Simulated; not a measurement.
## H_i (bond centre, by F) (−1) in a 54-atom cell of KF (Fm-3m)

Wanted: the geometry of H_i (bond centre, by F) at charge −1 in KF (Fm-3m), and the states that it brings. We take a cell of 54 host atoms with 1 H put in.

Calculated with an electronic-structure code; plane-wave PAW DFT, PBEsol and HSE06; relaxation and single points of a defect supercell at fixed charge in a uniform background.

### Step 1. The structure

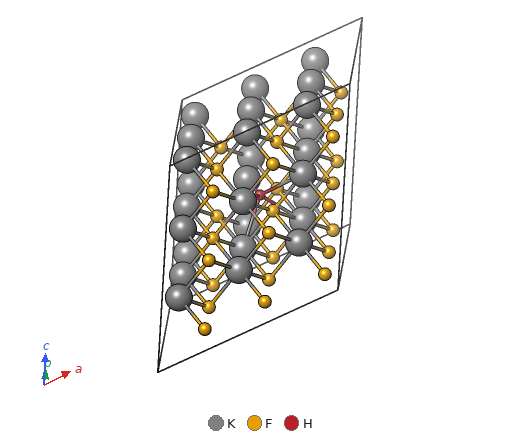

The starting structure, seen slightly off an axis (potassium grey, fluorine orange, hydrogen red).

The cell holds 55 atoms: 27 K, 27 F and 1 H. Cell: a = 11.262 Å, b = 11.262 Å, c = 11.262 Å, α = 60.0°, β = 60.0°, γ = 60.0°. It derives from KF (space group Fm-3m). Nearest the centre at fractional (0.417, 0.583, 0.583): H55 at 0.00 Å, F28 at 1.33 Å, K35 at 1.33 Å, K29 at 2.97 Å, K33 at 2.97 Å, K47 at 2.97 Å, K51 at 2.97 Å, F16 at 2.97 Å. The cell carries charge −1.

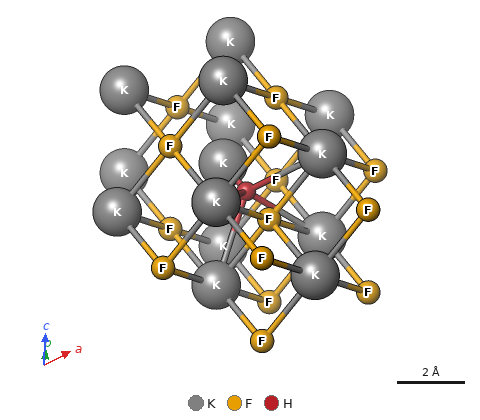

The atoms within 5 Å of the centre.

Structure file:

```xyz
55
Lattice="0.0000 7.9632 7.9632 7.9632 0.0000 7.9632 7.9632 7.9632 0.0000" Properties=species:S:1:pos:R:3 pbc="T T T"
K     0.0000    0.0000    0.0000
F     2.6544    2.6544    2.6544
K     2.6544    2.6544    0.0000
F     5.3088    5.3088    2.6544
K     5.3088    5.3088    0.0000
F     7.9632    7.9632    2.6544
K     2.6544    0.0000    2.6544
F     5.3088    2.6544    5.3088
K     5.3088    2.6544    2.6544
F     7.9632    5.3088    5.3088
K     7.9632    5.3088    2.6544
F    10.6177    7.9632    5.3088
K     5.3088    0.0000    5.3088
F     7.9632    2.6544    7.9632
K     7.9632    2.6544    5.3088
F    10.6177    5.3088    7.9632
K    10.6177    5.3088    5.3088
F    13.2721    7.9632    7.9632
K     0.0000    2.6544    2.6544
F     2.6544    5.3088    5.3088
K     2.6544    5.3088    2.6544
F     5.3088    7.9632    5.3088
K     5.3088    7.9632    2.6544
F     7.9632   10.6177    5.3088
K     2.6544    2.6544    5.3088
F     5.3088    5.3088    7.9632
K     5.3088    5.3088    5.3088
F     7.9632    7.9632    7.9632
K     7.9632    7.9632    5.3088
F    10.6177   10.6177    7.9632
K     5.3088    2.6544    7.9632
F     7.9632    5.3088   10.6177
K     7.9632    5.3088    7.9632
F    10.6177    7.9632   10.6177
K    10.6177    7.9632    7.9632
F    13.2721   10.6177   10.6177
K     0.0000    5.3088    5.3088
F     2.6544    7.9632    7.9632
K     2.6544    7.9632    5.3088
F     5.3088   10.6177    7.9632
K     5.3088   10.6177    5.3088
F     7.9632   13.2721    7.9632
K     2.6544    5.3088    7.9632
F     5.3088    7.9632   10.6177
K     5.3088    7.9632    7.9632
F     7.9632   10.6177   10.6177
K     7.9632   10.6177    7.9632
F    10.6177   13.2721   10.6177
K     5.3088    5.3088   10.6177
F     7.9632    7.9632   13.2721
K     7.9632    7.9632   10.6177
F    10.6177   10.6177   13.2721
K    10.6177   10.6177   10.6177
F    13.2721   13.2721   13.2721
H     9.2904    7.9632    7.9632
```

Screening for the image-charge correction: ε∞ = 2.02, ε0 = 6.21, from a response run on this crystal (DFPT, PBEsol) at that run's own cell.

The cell's shortest repeat is 11.3 Å.

### Step 2. Geometry, PBEsol

Each atom starts 0.05 Å or so off its site in a random direction: a symmetric start keeps its symmetry, and would miss off-centre moves and Jahn–Teller distortions. Forces are taken at one point at (¼, ¼, ¼). The cell holds 1 electron more than the neutral one, with a uniform background that keeps it neutral on the whole.

Contents of qm1.relax/input.yaml:

```yaml
crystal:
  lattice:
    - [0.0, 2.6544134, 2.6544134]
    - [2.6544134, 0.0, 2.6544134]
    - [2.6544134, 2.6544134, 0.0]
  atoms:
    - { symbol: K, position: [0.0, 0.0, 0.0] }
    - { symbol: F, position: [0.5, 0.5, 0.5] }
  supercell: [3, 3, 3]
  defects:
    - { interstitial: { symbol: H, position: [0.416667, 0.583333, 0.583333] } }
total_charge: -1
basis:
  ecutwfc: 420
  xc_grid: 2
hamiltonian:
  xc: pbesol
  pseudopotentials: { kind: paw, paw: { folder: soft_1 }, xc_functional: pbe }
kpoints:
  mp_grid: { grid: [1, 1, 1], shift: [0.25, 0.25, 0.25] }
scf:
  occupations: { method: fixed }
  max_iter: 100
output:
  forces: true
  charged_corrections:
    epsilon: 2.02
    static_epsilon: 6.21
    defect_position: [0.416667, 0.583333, 0.583333]
relax:
  f_tol: 0.02
  max_steps: 60
  random_displacement: { amplitude: 0.05, seed: 2664 }
checkpoint:
  write: "../qm1.relax.run"
  compress: false
  write_wavefunctions: true
  write_every: 100000
```

On the command line:

```bash
> dft run input.yaml --threads 4 --pin off --max-ram 14131MiB --backend cpu --events-out ev --progress --plain --runs-dir out
```

Numbers of over 12 decimals in the logs are rounded to 6 here.

Log:

```text
[... repeated set-up lines and file paths are left out, and long positions are rounded to six places ...]
Engine: dft, aarch64-unknown-linux-gnu
Pseudopotentials: kind: paw
Pseudopotential: K, paw, valence charge 9, recommended cutoff 420 eV (normal), soft_1/K.paw
Pseudopotential: F, paw, valence charge 7, recommended cutoff 420 eV (normal), soft_1/F.paw
Pseudopotential: H, paw, valence charge 1, recommended cutoff 420 eV (normal), soft_1/H.paw
Functional definition: PBEsol
  exchange = pbesol_x
  correlation = pbesol_c
Crystal: 55 atoms, lattice volume = 1009.949 Å³
Basis set: ecut = 420 eV, 19795 PW (Γ), exchange–correlation on 160×160×160 points (8 copies of the dense FFT grid, shifted against one another)
Bands: 272, of which v1, the nominal top of the filled ones, is band 217 counted from 1 (216 counted from 0)
Symmetry: 1 space group operations
k-points: 1
Non-local potential: K, projectors of the file, l = 0: 3, l = 1: 2, l = 2: 2
Non-local potential: F, projectors of the file, l = 0: 2, l = 1: 2, l = 2: 1
Non-local potential: H, projectors of the file, l = 0: 2, l = 1: 1
PAW form: soft (Blöchl's): semilocal exchange-correlation on the pseudo side does not see the compensation charge
PAW frozen core: K, regenerated for the run's functional, and the local potential with it (the file was generated under x = pbe(κ = 0.804, μ = 0.219515), c = pbe(β = 0.066725))
PAW frozen core: F, regenerated for the run's functional, and the local potential with it (the file was generated under x = pbe(κ = 0.804, μ = 0.219515), c = pbe(β = 0.066725))
PAW one-centre angular grid: K, 110 points (default); XC on 64 Gauss nodes
PAW one-centre angular grid: F, 110 points (default); XC on 64 Gauss nodes
PAW one-centre angular grid: H, 110 points (default); XC on 64 Gauss nodes
Initial density: superposition of atomic densities (chi_scale 0.1, normalization cell, long waves kept (reshape's long-wave potential 0.04 eV rms))
Initial wavefunctions: pseudopotential atomic-orbital guess
Functional: x = pbesol(κ = 0.804, μ = 0.123457), c = pbesol(β = 0.046)
SCF iter   1: F=—  HF=-62714.985724 eV  |F-HF|=—  |Δ(HF+E_count)|=         —  Δρ=2.23e-1  dr2=4.31e2  ethr=3.10e-3  ⟨swp⟩=5.0  Hψ=870  notcnv=0  defer=54
preconditioner: auto → Resta (q_TF=auto, 2.370 Å⁻¹)  ε∞=3.3  [insulator: Δε(μ)=0.909 eV  Ē_g=15.173 eV  n_scr=258 (ndim 8)  ℏωp=22.8 eV  f_vac=0.000  ε∞_Penn≈3.3]
SCF iter   2: F=—  HF=-62634.853545 eV  |F-HF|=—  |Δ(HF+E_count)|=    8.01e1  Δρ=1.13e-1  dr2=7.17e1  ethr=3.10e-3  ⟨swp⟩=5.0  Hψ=795  notcnv=0  defer=52
SCF iter   3: F=—  HF=-62618.112651 eV  |F-HF|=—  |Δ(HF+E_count)|=    1.67e1  Δρ=2.61e-2  dr2=6.14e0  ethr=3.10e-3  ⟨swp⟩=3.0  Hψ=487  notcnv=0  defer=53
SCF iter   4: F=—  HF=-62618.394871 eV  |F-HF|=—  |Δ(HF+E_count)|=   2.82e-1  Δρ=2.35e-2  dr2=8.34e0  ethr=1.41e-3  ⟨swp⟩=4.0  Hψ=760  notcnv=0  defer=53
SCF iter   5: F=—  HF=-62617.428092 eV  |F-HF|=—  |Δ(HF+E_count)|=   9.67e-1  Δρ=7.49e-3  dr2=4.28e-1  ethr=1.41e-3  ⟨swp⟩=3.0  Hψ=488  notcnv=0  defer=53
SCF iter   6: F=—  HF=-62617.516981 eV  |F-HF|=—  |Δ(HF+E_count)|=   8.89e-2  Δρ=4.49e-3  dr2=1.46e-1  ethr=9.87e-5  ⟨swp⟩=3.0  Hψ=568  notcnv=0  defer=53
SCF iter   7: F=—  HF=-62617.514019 eV  |F-HF|=—  |Δ(HF+E_count)|=   2.96e-3  Δρ=1.86e-3  dr2=3.28e-2  ethr=3.35e-5  ⟨swp⟩=3.0  Hψ=498  notcnv=0  defer=53
SCF iter   8: F=—  HF=-62617.512067 eV  |F-HF|=—  |Δ(HF+E_count)|=   1.95e-3  Δρ=5.70e-4  dr2=4.50e-3  ethr=7.57e-6  ⟨swp⟩=2.0  Hψ=374  notcnv=0  defer=53
SCF iter   9: F=—  HF=-62617.514643 eV  |F-HF|=—  |Δ(HF+E_count)|=   2.58e-3  Δρ=1.41e-4  dr2=3.84e-4  ethr=1.04e-6  ⟨swp⟩=2.0  Hψ=414  notcnv=0  defer=53
SCF iter  10: F=—  HF=-62617.514657 eV  |F-HF|=—  |Δ(HF+E_count)|=   1.46e-5  Δρ=5.74e-5  dr2=2.30e-5  ethr=8.85e-8  ⟨swp⟩=2.0  Hψ=387  notcnv=0  defer=53
SCF iter  11: F=-62617.514655 eV  HF=-62617.514662 eV  |F-HF|=6.31e-6  |Δ(HF+E_count)|=   4.29e-6  Δρ=3.68e-5  dr2=9.28e-6  ethr=2.30e-9  ⟨swp⟩=5.0  Hψ=793  notcnv=0
SCF 1 converged in 11 iterations: F = -62617.514655 eV  dr2 = 9.28e-6
  greatest PAW one-centre occupation: 0.988 electrons in one spin orbital (limit 2), on the K atom at site 34 (counted from 0), in its partial waves of l = 0
relax step   1: F+E_penalty+E_count = -62617.51465538 eV  Δ(F+E_penalty+E_count) = +0.000e0 eV  max|allowed force component| = 9.821e0 eV/Å  Δτ_max = 0.0000 Å  (11 SCF iters, dr2 threshold 1.00e-5 eV, accepted)
[... the SCF cycles and remarks between the steps are left out from here to the last step ...]
relax step   2: F+E_penalty+E_count = -62619.49848284 eV  Δ(F+E_penalty+E_count) = -1.984e0 eV  max|allowed force component| = 5.506e0 eV/Å  Δτ_max = 0.1962 Å  (7 SCF iters, dr2 threshold 1.00e-4 eV, accepted)
relax step   3: F+E_penalty+E_count = -62621.00668296 eV  Δ(F+E_penalty+E_count) = -1.508e0 eV  max|allowed force component| = 2.619e0 eV/Å  Δτ_max = 0.1943 Å  (7 SCF iters, dr2 threshold 1.00e-4 eV, accepted)
relax step   4: F+E_penalty+E_count = -62621.78783179 eV  Δ(F+E_penalty+E_count) = -7.811e-1 eV  max|allowed force component| = 2.009e0 eV/Å  Δτ_max = 0.1952 Å  (7 SCF iters, dr2 threshold 1.00e-4 eV, accepted)
relax step   5: F+E_penalty+E_count = -62622.30771791 eV  Δ(F+E_penalty+E_count) = -5.199e-1 eV  max|allowed force component| = 1.535e0 eV/Å  Δτ_max = 0.2000 Å  (6 SCF iters, dr2 threshold 1.00e-4 eV, accepted)
relax step   6: F+E_penalty+E_count = -62622.81202365 eV  Δ(F+E_penalty+E_count) = -5.043e-1 eV  max|allowed force component| = 5.033e-1 eV/Å  Δτ_max = 0.1906 Å  (6 SCF iters, dr2 threshold 1.00e-4 eV, accepted)
relax step   7: F+E_penalty+E_count = -62622.98650515 eV  Δ(F+E_penalty+E_count) = -1.745e-1 eV  max|allowed force component| = 4.647e-1 eV/Å  Δτ_max = 0.1988 Å  (6 SCF iters, dr2 threshold 2.72e-5 eV, accepted)
relax step   8: F+E_penalty+E_count = -62623.07614345 eV  Δ(F+E_penalty+E_count) = -8.964e-2 eV  max|allowed force component| = 6.319e-1 eV/Å  Δτ_max = 0.1932 Å  (6 SCF iters, dr2 threshold 2.32e-5 eV, accepted)
relax step   9: F+E_penalty+E_count = -62623.19104631 eV  Δ(F+E_penalty+E_count) = -1.149e-1 eV  max|allowed force component| = 3.296e-1 eV/Å  Δτ_max = 0.1953 Å  (6 SCF iters, dr2 threshold 1.00e-4 eV, accepted)
relax step  10: F+E_penalty+E_count = -62623.29320373 eV  Δ(F+E_penalty+E_count) = -1.022e-1 eV  max|allowed force component| = 2.098e-1 eV/Å  Δτ_max = 0.1961 Å  (6 SCF iters, dr2 threshold 2.96e-5 eV, accepted)
relax step  11: F+E_penalty+E_count = -62623.38390299 eV  Δ(F+E_penalty+E_count) = -9.070e-2 eV  max|allowed force component| = 1.778e-1 eV/Å  Δτ_max = 0.1952 Å  (6 SCF iters, dr2 threshold 1.20e-5 eV, accepted)
relax step  12: F+E_penalty+E_count = -62623.46703507 eV  Δ(F+E_penalty+E_count) = -8.313e-2 eV  max|allowed force component| = 1.182e-1 eV/Å  Δτ_max = 0.2000 Å  (6 SCF iters, dr2 threshold 1.28e-5 eV, accepted)
relax step  13: F+E_penalty+E_count = -62623.53259092 eV  Δ(F+E_penalty+E_count) = -6.556e-2 eV  max|allowed force component| = 6.618e-2 eV/Å  Δτ_max = 0.2000 Å  (8 SCF iters, dr2 threshold 6.17e-6 eV, accepted)
relax step  14: F+E_penalty+E_count = -62623.55428884 eV  Δ(F+E_penalty+E_count) = -2.170e-2 eV  max|allowed force component| = 6.990e-2 eV/Å  Δτ_max = 0.1950 Å  (8 SCF iters, dr2 threshold 1.37e-6 eV, accepted)
relax step  15: F+E_penalty+E_count = -62623.55713210 eV  Δ(F+E_penalty+E_count) = -2.843e-3 eV  max|allowed force component| = 3.693e-3 eV/Å  Δτ_max = 0.0285 Å  (6 SCF iters, dr2 threshold 1.53e-6 eV, accepted)
iter 1 solved again at ethr=4.21e-11 eV; its pass at ethr=3.10e-3 eV (dr2=1.83e-7 eV) is discarded
SCF iter   1: F=—  HF=-62623.557134 eV  |F-HF|=—  |Δ(HF+E_count)|=         —  Δρ=3.56e-6  dr2=1.83e-7  ethr=4.21e-11  ⟨swp⟩=1.0  Hψ=660  notcnv=0  defer=50
SCF iter   2: F=-62623.557132 eV  HF=-62623.557132 eV  |F-HF|=5.66e-8  |Δ(HF+E_count)|=   1.85e-6  Δρ=2.31e-6  dr2=8.67e-8  ethr=2.30e-11  ⟨swp⟩=1.0  Hψ=715  notcnv=0
SCF 16 converged in 2 iterations: F = -62623.557132 eV  dr2 = 8.67e-8
relax step  16: F+E_penalty+E_count = -62623.55713213 eV  Δ(F+E_penalty+E_count) = -2.279e-8 eV  max|allowed force component| = 3.694e-3 eV/Å  Δτ_max = 0.0000 Å  (2 SCF iters, accepted)
NSCF: frozen V_eff on 1 k-points
the band table was solved once a step of the walk had ended and its energy, with any forces and stress, was formed, with the checks that follow a solve (1175 applications of the Hamiltonian). They found nothing against the state; [...]
SCF converged after 2 iterations
Free energy (F): -62623.557132 eV
Harris-Foulkes:  -62623.557132 eV  (|F-HF|=5.66e-8)
Internal energy: -62623.557132 eV  (E = F + TS)
E sigma→0 (E₀):  -62623.557132 eV
Fermi energy:    5.624635 eV
--- Per-component energies (eV) ---
  E_band       = -3320.561868
  E_kinetic    = 12264.909374
  E_local      = -29891.942053  (includes V_loc(G=0)·N_el)
  E_nonlocal   = 2727.307860
  E_hartree    = 10740.459190
  E_xc         = -5708.871689
  E_vxc        = -7140.971239  (∫ρ·V_xc dr)
  E_paw        = -25918.482130  (= ΣΔE_a)
  E_vpaw       = -2760.801453  (= ΣTr[D̂ρ^β])
  E_aug_tail   = 0.017695  (compensation charges beyond the density's cutoff)
  E_ewald      = -26841.014233
  E_core_change = 4.058855  (= ΣΔE_core)
  E_smearing   = -0.000000  (= −TS)
  E_closure    = -0.000000  (closes the sum)
  E_deformation_potential = -13.085268  (in the stress; not in F)
  Σ components = -62623.557132   (vs F -62623.557132, Δ=0.00e0)
--- Forces (eV/Å), atoms counted from 1 ---
  atom   1  K     -0.00036942     0.00008266     0.00012516
  atom   2  F     -0.00006169     0.00005659    -0.00095371
  [... 9 atoms left out ...]
  atom  12  F     -0.00143375     0.00017470     0.00026554
  [... 15 atoms left out ...]
  atom  28  F      0.00125617    -0.00264488     0.00090177
  atom  29  K      0.00090303     0.00107972    -0.00046248
  atom  30  F      0.00001009     0.00113181     0.00050820
  [... 2 atoms left out ...]
  atom  33  K     -0.00004916    -0.00102127    -0.00014096
  atom  34  F      0.00045213    -0.00045368     0.00068695
  atom  35  K     -0.00128335    -0.00082504    -0.00129755
  [... 11 atoms left out ...]
  atom  47  K     -0.00006200     0.00222342    -0.00184341
  [... 3 atoms left out ...]
  atom  51  K      0.00018515     0.00026636    -0.00070917
  [... 3 atoms left out ...]
  atom  55  H     -0.00098903    -0.00004707     0.00369362
  max |Σ_I F_I| component: 6.40e-5 eV/Å
--- Charged-cell corrections in eV (Makov–Payne, q = -1.000 e, ε = 6.210) ---
  F (periodic)     = -62623.557132  (uncorrected; the corrections below are reported, never added to it)
  E_corr1          = +0.333762  (monopole, q²α_M/2εL)
  F Makov-Payne    = -62623.223370  (F + E_corr1; no measured alignment; for a localised charge, not one spread in a band: unchecked)
  no potential alignment in this run, which stands beside a crystal: run the host's input off dft write-host-input, and read the two finished runs by dft place-levels (neither reads a slab, a wire or a sheet, whose cell leaves a vacuum)
--- Band table (eV) ---
  k-point 0: bands = ["-24.5142", "-24.4814", "-24.4726", "-24.4724", [... 264 left out ...] "12.0210", "12.0742", "12.2546", "12.2549"]
--- Relaxed structure (16 steps of the walk, 16 accepted, 0 SCFs on fresh bases) ---
  F+E_penalty+E_count = -62623.55713213 eV   max|allowed force component| = 3.694e-3 eV/Å
  atoms:
    - { symbol: K, position: [-0.001017, 0.003095, -0.001699] }
    - { symbol: F, position: [0.163361, 0.167423, 0.168236] }
    [... 9 atoms left out ...]
    - { symbol: F, position: [0.124146, 0.517087, 0.845478] }
    [... 15 atoms left out ...]
    - { symbol: F, position: [0.513299, 0.516421, 0.456935] }
    - { symbol: K, position: [0.332595, 0.336369, 0.664653] }
    - { symbol: F, position: [0.512628, 0.517132, 0.845096] }
    [... 2 atoms left out ...]
    - { symbol: K, position: [0.331207, 0.671479, 0.329207] }
    - { symbol: F, position: [0.500326, 0.839900, 0.495700] }
    - { symbol: K, position: [0.332441, 0.669538, 0.665051] }
    [... 11 atoms left out ...]
    - { symbol: K, position: [0.665088, 0.336798, 0.664512] }
    [... 3 atoms left out ...]
    - { symbol: K, position: [0.667707, 0.671715, 0.328965] }
    [... 3 atoms left out ...]
    - { symbol: H, position: [0.415233, 0.419778, 0.748373] }
```

Elapsed: 2.6 min, on 4 threads of Arm Neoverse V2, shared host; peak memory 1.8 GiB; 10 min of CPU time.

The steps of the relaxation:

| step | energy less that of the first step (eV) | largest force component (eV/Å) |
| --- | --- | --- |
| 1 | 0.0000 | 9.8207 |
| 2 | -1.9838 | 5.5057 |
| 3 | -3.4920 | 2.6192 |
| 4 | -4.2732 | 2.0087 |
| 5 | -4.7931 | 1.5354 |
| 6 | -5.2974 | 0.5033 |
| 7 | -5.4719 | 0.4647 |
| 8 | -5.5615 | 0.6319 |
| 9 | -5.6764 | 0.3296 |
| 10 | -5.7785 | 0.2098 |
| 11 | -5.8692 | 0.1778 |
| 12 | -5.9524 | 0.1182 |
| 13 | -6.0179 | 0.0662 |
| 14 | -6.0396 | 0.0699 |
| 15 | -6.0425 | 0.0037 |
| 16 | -6.0425 | 0.0037 |

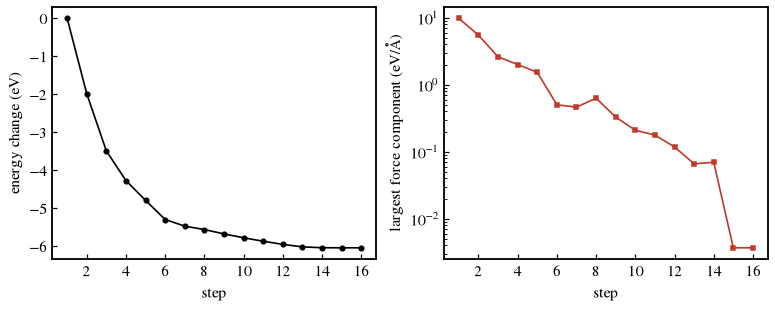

Energy and largest force along the relaxation.

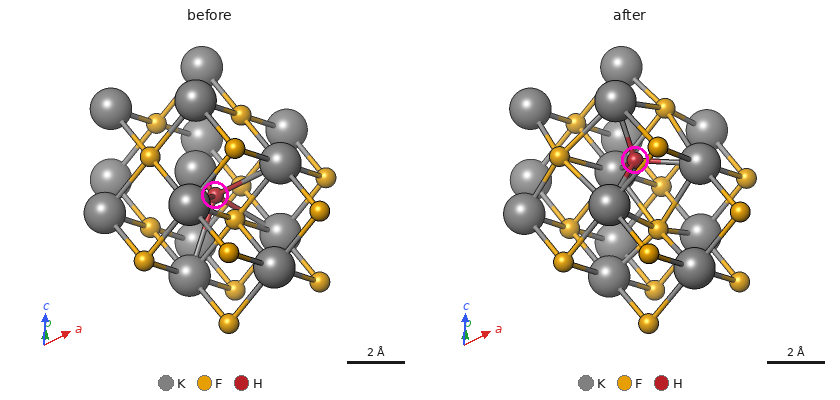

Before and after: the atoms that start within 5 Å of the centre. H55, which moves most, is ringed if it is among them.

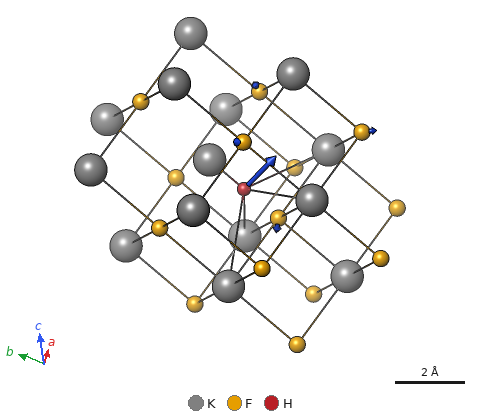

Displacements in the relaxation from the typed sites near the centre, scaled, the mean shift taken out; the longest in the cell stands for 1.84 Å.

The atoms that moved most (Å, from the sites as typed, ahead of the random displacement, the mean shift of all atoms taken out):

| atom | dx | dy | dz | length |
| --- | --- | --- | --- | --- |
| H55 | 0.002 | 1.302 | -1.307 | 1.845 |
| F28 | -0.222 | -0.238 | 0.243 | 0.406 |
| F12 | 0.223 | -0.243 | -0.196 | 0.384 |
| F30 | 0.221 | 0.193 | 0.244 | 0.381 |
| F24 | -0.220 | 0.194 | -0.194 | 0.352 |
| F34 | 0.009 | -0.033 | 0.062 | 0.070 |
| F16 | 0.008 | -0.060 | 0.033 | 0.069 |
| F52 | -0.021 | -0.045 | 0.045 | 0.067 |

The largest force component ends at 0.0037 eV/Å, within the tolerance of 0.02 eV/Å. The energy fell by 6.04 eV, counted from the randomly displaced start.

Neighbours of H55 at the end:

| atom | distance (Å) |
| --- | --- |
| K25 | 2.295 |
| K35 | 2.297 |
| K29 | 2.297 |
| K47 | 2.297 |
| F12 | 2.677 |
| F24 | 2.678 |
| F28 | 2.680 |
| F30 | 2.680 |

[end of part 1 of 2]

[Logs are printed without paths, hosts, clocks, repeated set-up lines and the standing remarks that a program may print on its own settings, such as how far it seeks lower states.]

[Hosts, paths, dates, database ids (printed as entryN), source tags and the programs' standing remarks are cut or masked in the printed files.]

[A defect's name tells the site on which it was built; relaxed atoms can leave that site.]

[For some hosts the program warned that the k-mesh of the response run may be too coarse for force constants and the static dielectric constant; such warnings are not shown here.]
